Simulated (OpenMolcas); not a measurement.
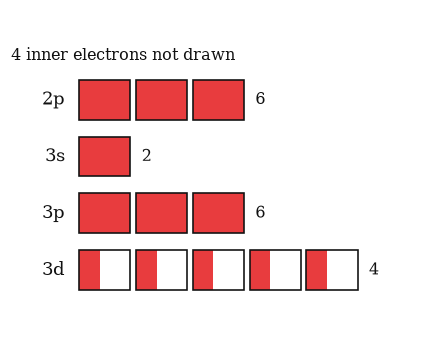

The outer shells of the leading configuration of the lowest level: a box for each of the 2l + 1 orbitals, shaded by the share of the shell that is filled, with the electron count at the right.

**Multiconfigurational calculation, with input and output: Mn³⁺**

System: Mn³⁺, among 6 point charges of −2.2 e at 1.86 Å, trigonal prism (D3h), axial distortion 0.88, whose field is part of the energies.
Method: state-averaged SS-CASPT2, IPEA shift 0.25, imaginary shift 0.1 hartree, closed shells 3s 3p correlated, active space 4 electrons in the shell 3d, basis ANO-RCC-VDZP, DKH2 scalar Hamiltonian, spin-orbit coupling by RASSI with atomic mean-field integrals (OpenMolcas).

**Input**
```
&GATEWAY
Coord
1

Mn 0.0 0.0 0.0
Basis=ANO-RCC-VDZP
Group=NoSym
NoMove
AngMom=0.0 0.0 0.0
AMFI
XField
6 Angstrom 0
1.273447 0.000000 1.355704 -2.200000
-0.636723 1.102837 1.355704 -2.200000
-0.636723 -1.102837 1.355704 -2.200000
1.273447 0.000000 -1.355704 -2.200000
-0.636723 1.102837 -1.355704 -2.200000
-0.636723 -1.102837 -1.355704 -2.200000
&SEWARD
&RASSCF
FileOrb=start.orb
Symmetry=1
Spin=5
nActEl=4 0 0
Inactive=9
Ras2=5
CIRoot=5 5 1
SDav=5
CIMx=300
Iter=120 100
PrWF=0.3
OrbListing=Nothing
MaxOrb=0
>>> COPY $Project.JobIph JOB001
&RASSCF
FileOrb=start.orb
Symmetry=1
Spin=3
nActEl=4 0 0
Inactive=9
Ras2=5
CIRoot=45 45 1
SDav=45
CIMx=300
Iter=120 100
PrWF=0.3
OrbListing=Nothing
MaxOrb=0
>>> COPY $Project.JobIph JOB002
&RASSCF
FileOrb=start.orb
Symmetry=1
Spin=1
nActEl=4 0 0
Inactive=9
Ras2=5
CIRoot=50 50 1
SDav=50
CIMx=300
Iter=120 100
PrWF=0.3
OrbListing=Nothing
MaxOrb=0
>>> COPY $Project.JobIph JOB003
&RASSI
NrOfJobIphs=3 5 45 50
1 2 3 4 5
1 2 3 4 5 6 7 8 9 10 11 12 13 14 15 16 17 18 19 20 21 22 23 24 25 26 27
28 29 30 31 32 33 34 35 36 37 38 39 40 41 42 43 44 45
1 2 3 4 5 6 7 8 9 10 11 12 13 14 15 16 17 18 19 20 21 22 23 24 25 26 27
28 29 30 31 32 33 34 35 36 37 38 39 40 41 42 43 44 45 46 47 48 49 50
IphNames
JOB001
JOB002
JOB003
EJob
SpinOrbit
DIPRint=1.0
SOCoupling=1000.0
Subsets=2
Property=9
'ANGMOM' 1 'ANGMOM' 2 'ANGMOM' 3 'MLTPL  1' 1 'MLTPL  1' 2 'MLTPL  1' 3
'AMFI' 1 'AMFI' 2 'AMFI' 3
SOProperty=3
'ANGMOM' 1 'ANGMOM' 2 'ANGMOM' 3
>>> COPY JOB001 $Project.JobIph
&CASPT2
Multistate=5 1 2 3 4 5
NoMult
Frozen=5
IPEA=0.25
Imaginary=0.1
MaxIter=60
WThr=0.0 0.3 0.05
PrWF=0.5
NoMix
>>> COPY JOB002 $Project.JobIph
&CASPT2
Multistate=45 1 2 3 4 5 6 7 8 9 10 11 12 13 14 15 16 17 18 19 20 21 22
23 24 25 26 27 28 29 30 31 32 33 34 35 36 37 38 39 40 41 42 43 44 45
NoMult
Frozen=5
IPEA=0.25
Imaginary=0.1
MaxIter=60
WThr=0.0 0.3 0.05
PrWF=0.5
NoMix
>>> COPY JOB003 $Project.JobIph
&CASPT2
Multistate=50 1 2 3 4 5 6 7 8 9 10 11 12 13 14 15 16 17 18 19 20 21 22
23 24 25 26 27 28 29 30 31 32 33 34 35 36 37 38 39 40 41 42 43 44 45 46
47 48 49 50
NoMult
Frozen=5
IPEA=0.25
Imaginary=0.1
MaxIter=60
WThr=0.0 0.3 0.05
PrWF=0.5
NoMix
```

The file start.orb holds starting orbitals from an earlier step. A driver script formed the levels outside the program, from RASSI's spin-orbit matrix and the CASPT2 energies (for multi-state variants, the effective Hamiltonian), averaged over the components of each term or state. The log and the time are those of the CASPT2 step.

Hardware: 1 CPU thread, shared host.

Command:
```bash
OMP_NUM_THREADS=1 MOLCAS_MEM=1689 MOLCAS_PROJECT=a pymolcas a.inp > a.log  # once for each step of the input, in one work folder
```

**The program's output (extracts)**
```
--- CASPT2 ---
Orbital specifications:
      -----------------------

      Symmetry species                           1
                                                 a
      Frozen orbitals                            5
      Inactive orbitals                          4
      Active orbitals                            5
      Secondary orbitals                        20
      Deleted orbitals                           0
      Number of basis functions                 34
Type of calculation                        SS-CASPT2
      Fock operator                              state-specific
      IPEA shift                                 0.25
      Real shift                                 0.00
      Imaginary shift                            0.10
      The input orbitals will be transformed to quasi-canonical
Reference energy:       -1166.7130313788
      E2 (Non-variational):      -0.2668365394
      Shift correction:          -0.0000616298
      E2 (Variational):          -0.2668981692
      Total energy:           -1166.9799295479
      Residual norm:              0.0000000156
      Reference weight:           0.95720
      Contributions to the CASPT2 correlation energy
      Active & Virtual Only:         -0.0354343465
      One Inactive Excited:          -0.1287883931
      Two Inactive Excited:          -0.1026137998
Reference energy:       -1166.7130313452
      E2 (Non-variational):      -0.2668364023
      Shift correction:          -0.0000616856
      E2 (Variational):          -0.2668980878
      Total energy:           -1166.9799294330
      Residual norm:              0.0000000157
      Reference weight:           0.95720
      Contributions to the CASPT2 correlation energy
      Active & Virtual Only:         -0.0354346159
      One Inactive Excited:          -0.1287879727
      Two Inactive Excited:          -0.1026138137
::    CASPT2 Root  1     Total energy:  -1166.97992955
::    CASPT2 Root  2     Total energy:  -1166.97992943
::    CASPT2 Root  3     Total energy:  -1166.96809168
::    CASPT2 Root  4     Total energy:  -1166.91850174
::    CASPT2 Root  5     Total energy:  -1166.91765840
--- CASPT2 ---
Orbital specifications:
      -----------------------

      Symmetry species                           1
                                                 a
      Frozen orbitals                            5
      Inactive orbitals                          4
      Active orbitals                            5
      Secondary orbitals                        20
      Deleted orbitals                           0
      Number of basis functions                 34
Type of calculation                        SS-CASPT2
      Fock operator                              state-specific
      IPEA shift                                 0.25
      Real shift                                 0.00
      Imaginary shift                            0.10
      The input orbitals will be transformed to quasi-canonical
Reference energy:       -1166.6234842356
      E2 (Non-variational):      -0.2806374109
      Shift correction:           0.0001468113
      E2 (Variational):          -0.2804905996
      Total energy:           -1166.9039748352
      Residual norm:              0.0000001004
      Reference weight:           0.94686
      Contributions to the CASPT2 correlation energy
      Active & Virtual Only:         -0.0431236933
      One Inactive Excited:          -0.1327748922
      Two Inactive Excited:          -0.1047388253
Reference energy:       -1166.6234842350
      E2 (Non-variational):      -0.2804927736
      Shift correction:           0.0002034217
      E2 (Variational):          -0.2802893519
      Total energy:           -1166.9037735869
      Residual norm:              0.0000000974
      Reference weight:           0.94694
      Contributions to the CASPT2 correlation energy
      Active & Virtual Only:         -0.0429698417
      One Inactive Excited:          -0.1327841094
      Two Inactive Excited:          -0.1047388225
::    CASPT2 Root  1     Total energy:  -1166.90397484
::    CASPT2 Root  2     Total energy:  -1166.90377359
::    CASPT2 Root  3     Total energy:  -1166.88895151
::    CASPT2 Root  4     Total energy:  -1166.88892549
::    CASPT2 Root  5     Total energy:  -1166.88691851
::    CASPT2 Root  6     Total energy:  -1166.88693161
::    CASPT2 Root  7     Total energy:  -1166.88597541
::    CASPT2 Root  8     Total energy:  -1166.88611758
::    CASPT2 Root  9     Total energy:  -1166.88614528
::    CASPT2 Root 10     Total energy:  -1166.87345616
::    CASPT2 Root 11     Total energy:  -1166.87345630
::    CASPT2 Root 12     Total energy:  -1166.86451754
::    CASPT2 Root 13     Total energy:  -1166.86433485
::    CASPT2 Root 14     Total energy:  -1166.87597571
::    CASPT2 Root 15     Total energy:  -1166.87597728
::    CASPT2 Root 16     Total energy:  -1166.85785704
::    CASPT2 Root 17     Total energy:  -1166.84825692
::    CASPT2 Root 18     Total energy:  -1166.84837462
::    CASPT2 Root 19     Total energy:  -1166.85762899
::    CASPT2 Root 20     Total energy:  -1166.85773560
::    CASPT2 Root 21     Total energy:  -1166.83969353
::    CASPT2 Root 22     Total energy:  -1166.82821053
::    CASPT2 Root 23     Total energy:  -1166.81273603
::    CASPT2 Root 24     Total energy:  -1166.81290284
::    CASPT2 Root 25     Total energy:  -1166.80753266
::    CASPT2 Root 26     Total energy:  -1166.80769181
::    CASPT2 Root 27     Total energy:  -1166.81274023
::    CASPT2 Root 28     Total energy:  -1166.81273854
::    CASPT2 Root 29     Total energy:  -1166.80160669
::    CASPT2 Root 30     Total energy:  -1166.80165010
--- CASPT2 ---
Orbital specifications:
      -----------------------

      Symmetry species                           1
                                                 a
      Frozen orbitals                            5
      Inactive orbitals                          4
      Active orbitals                            5
      Secondary orbitals                        20
      Deleted orbitals                           0
      Number of basis functions                 34
Type of calculation                        SS-CASPT2
      Fock operator                              state-specific
      IPEA shift                                 0.25
      Real shift                                 0.00
      Imaginary shift                            0.10
      The input orbitals will be transformed to quasi-canonical
Reference energy:       -1166.5615848416
      E2 (Non-variational):      -0.2858466630
      Shift correction:          -0.0005787312
      E2 (Variational):          -0.2864253942
      Total energy:           -1166.8480102357
      Residual norm:              0.0000001932
      Reference weight:           0.94219
      Contributions to the CASPT2 correlation energy
      Active & Virtual Only:         -0.0459454716
      One Inactive Excited:          -0.1398622974
      Two Inactive Excited:          -0.1000388940
Reference energy:       -1166.5615848411
      E2 (Non-variational):      -0.2858396685
      Shift correction:          -0.0005952815
      E2 (Variational):          -0.2864349499
      Total energy:           -1166.8480197911
      Residual norm:              0.0000002025
      Reference weight:           0.94211
      Contributions to the CASPT2 correlation energy
      Active & Virtual Only:         -0.0459454928
      One Inactive Excited:          -0.1398551429
      Two Inactive Excited:          -0.1000390327
::    CASPT2 Root  1     Total energy:  -1166.84801024
::    CASPT2 Root  2     Total energy:  -1166.84801979
::    CASPT2 Root  3     Total energy:  -1166.85550101
::    CASPT2 Root  4     Total energy:  -1166.83600031
::    CASPT2 Root  5     Total energy:  -1166.83600654
::    CASPT2 Root  6     Total energy:  -1166.84287442
::    CASPT2 Root  7     Total energy:  -1166.84357143
::    CASPT2 Root  8     Total energy:  -1166.84033821
::    CASPT2 Root  9     Total energy:  -1166.84031135
::    CASPT2 Root 10     Total energy:  -1166.81680653
::    CASPT2 Root 11     Total energy:  -1166.81715084
::    CASPT2 Root 12     Total energy:  -1166.82926171
::    CASPT2 Root 13     Total energy:  -1166.82948014
::    CASPT2 Root 14     Total energy:  -1166.81834356
::    CASPT2 Root 15     Total energy:  -1166.81835472
::    CASPT2 Root 16     Total energy:  -1166.80462932
::    CASPT2 Root 17     Total energy:  -1166.80462508
::    CASPT2 Root 18     Total energy:  -1166.80405003
::    CASPT2 Root 19     Total energy:  -1166.80142076
::    CASPT2 Root 20     Total energy:  -1166.80145084
::    CASPT2 Root 21     Total energy:  -1166.78612739
::    CASPT2 Root 22     Total energy:  -1166.78617572
::    CASPT2 Root 23     Total energy:  -1166.79353072
::    CASPT2 Root 24     Total energy:  -1166.79342357
::    CASPT2 Root 25     Total energy:  -1166.80194041
::    CASPT2 Root 26     Total energy:  -1166.78072422
::    CASPT2 Root 27     Total energy:  -1166.78071334
::    CASPT2 Root 28     Total energy:  -1166.74156960
::    CASPT2 Root 29     Total energy:  -1166.74159882
::    CASPT2 Root 30     Total energy:  -1166.73873400
```

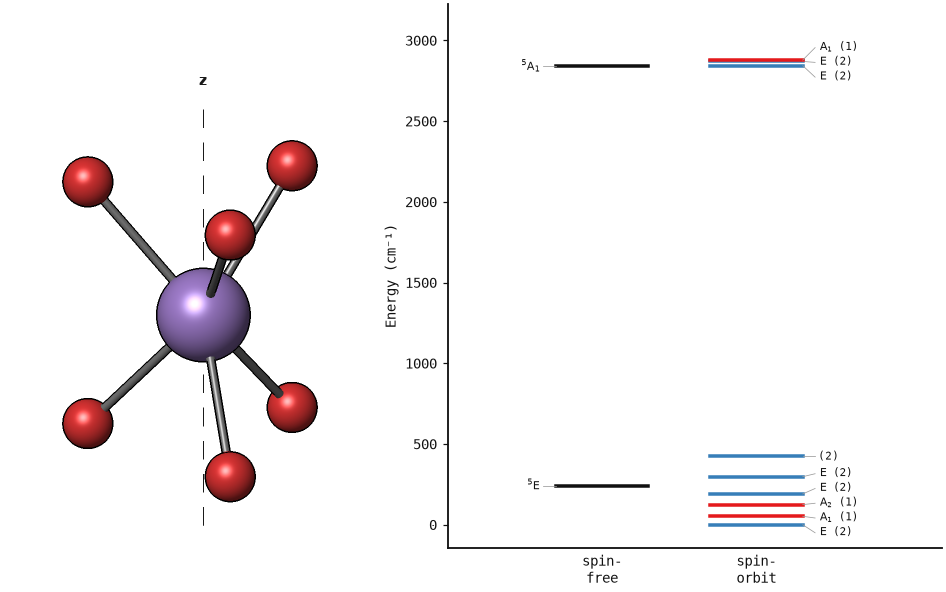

Mn³⁺ (3d⁴) among 6 point charges of −2.2 e at 1.86 Å, arranged as: trigonal prism (D3h), axial distortion 0.88, with its levels. Labels give the representation in O, Td, D4 or D3 as the site allows (double group for half-integer spin) where it could be assigned and, in brackets, the degeneracy; spin-free states, where drawn, share the zero of the spin-orbit levels. The ground level is E, doubly degenerate, 100 % from states of spin multiplicity 5. Its principal g values are 0.00, 0.00 and 5.90, easy-axis. The next level lies at 52 cm⁻¹ (A₁). The lowest spin-free state is ⁵E, from the free-ion D term; of the same spin there follows at 2,600 cm⁻¹ (⁵A₁) above it.

**Summary**

```
                                 quantity                                                     value
                                  outcome  converged; degenerate states are split by up to 314 cm⁻¹
      energy of the lowest spin-free term                                       −1166.97993 hartree
    energy of the lowest spin-orbit level                                       −1166.98104 hartree
                CASPT2 correlation energy                                           −0.2669 hartree
largest spread among components of a term                                                313.6 cm⁻¹
                  lowest reference weight                                                     0.926
                                wall time                                                     8.3 s
```

**Notes**

The components of ¹E, which symmetry makes degenerate, are split by 314 cm⁻¹ in CASPT2, and those of 4 more by over 50 cm⁻¹. This is an artefact; the levels of such states rest on averages and are uncertain by about as much. Caveats: point charges lack covalency, field too small at true ligand charges; small active space favours high spin, ground spin may be wrong.

Timing: the OpenMolcas run behind this took 8.3 s (wall time) on one thread (processor not recorded).
